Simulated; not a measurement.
# Single-point calculation, with input and output: CH$_{4}$AlSi

The run: single-point calculation of CH$_{4}$AlSi, multiplicity 2, SMILES [AlH][CH]=[SiH2]. Method and program: UKS B3LYP-D4/def2-TZVPP.

The geometry is a minimum found at another level. The geometry comes from this level: PBE0-D4/def2-TZVP.

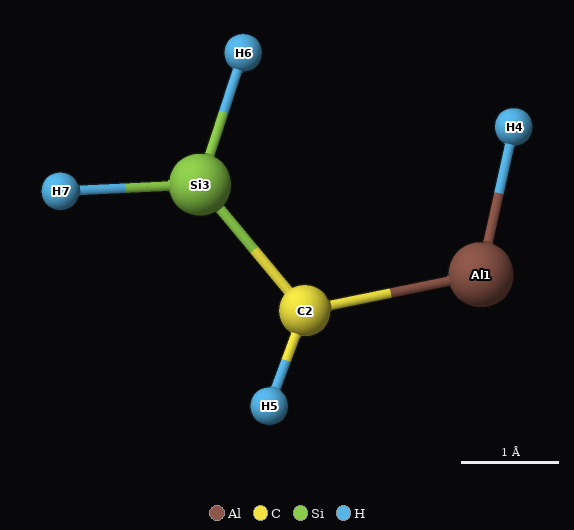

*The structure (ball-and-stick view, seen at a tilt; atoms are numbered from 1 in the order of the input). Sticks mark near contacts.*

## The input
```yaml
crystal:
  periodic: [false, false, false]
  atoms:
    - {symbol: Al, position_ang: [-1.609151, -0.214670, -1.211590]}
    - {symbol: C, position_ang: [0.252322, -0.440723, -0.800575]}
    - {symbol: Si, position_ang: [0.803141, 0.153646, 0.701419]}
    - {symbol: H, position_ang: [-2.486073, 0.523640, -0.082970]}
    - {symbol: H, position_ang: [0.959445, -0.921869, -1.471134]}
    - {symbol: H, position_ang: [-0.116374, 0.816534, 1.651087]}
    - {symbol: H, position_ang: [2.196690, 0.083432, 1.213774]}
basis:
  gaussian: {orbitals: def2-TZVPP}
magnetization: {spin_polarized: true, initial_magnetization: 1}
hamiltonian: {xc: {name: B3LYP}, dispersion: d4}
```

Run as:
```bash
dft run in.yaml --threads 2 --pin off --events-out ev --progress --plain --max-ram 4352MiB
```

## Log
```
Functional definition: B3LYP
  name "B3LYP"
  cite "Stephens, Devlin, Chabalowski & Frisch, J. Phys. Chem. 98, 11623 (1994) doi:10.1021/j100096a001"
  cite "Becke, Phys. Rev. A 38, 3098 (1988) doi:10.1103/PhysRevA.38.3098"
  cite "Lee, Yang & Parr, Phys. Rev. B 37, 785 (1988) doi:10.1103/PhysRevB.37.785"
  cite "Vosko, Wilk & Nusair, Can. J. Phys. 58, 1200 (1980) doi:10.1139/p80-159"
  parameter a0 = 0.2
  parameter ax = 0.72
  parameter ac = 0.81
  exchange = (1 - a0 - ax)*slater_x + ax*b88_x + a0*exact_x
  correlation = (1 - ac)*vwn_rpa_c + ac*lyp_c
1000 factors; their error is unknown
mean field evaluation 1: about -15563.6248 eV, gradient 5.0e1 eV
mean field evaluation 2: about -15524.8090 eV, gradient 7.9e1 eV
mean field evaluation 4: about -15575.9851 eV, gradient 4.6e0 eV
mean field evaluation 8: about -15576.1317 eV, gradient 2.4e-1 eV
mean field evaluation 16: about -15576.1480 eV, gradient 4.3e-4 eV
mean field -15576.14797931 eV, -572.4128803472 hartree, gradient 3.8e-5 eV, S^2 0.752043; 0 other end points of the search recorded, 0 dependent functions left out
reference -15576.14823801 eV, -572.4128898543 hartree; 19, 18 occupied and 152, 153 virtual orbitals, 1000 factors
Total energy: -15576.42172382 eV, -572.4229402725 hartree
```

## Key numbers

- outcome: converged
- total energy: −15576.4217 eV
- mean-field energy: −15576.1482 eV
- dispersion energy: −0.2735 eV
- ⟨S²⟩: 0.752
- SCF solution under orbital rotations: stable
- hardware: 2 threads of Intel Xeon @ 2.50GHz, 11 GiB of memory available, shared host
- wall time: 7.5 s (CPU time 14 s)
- peak memory: 0.42 GiB
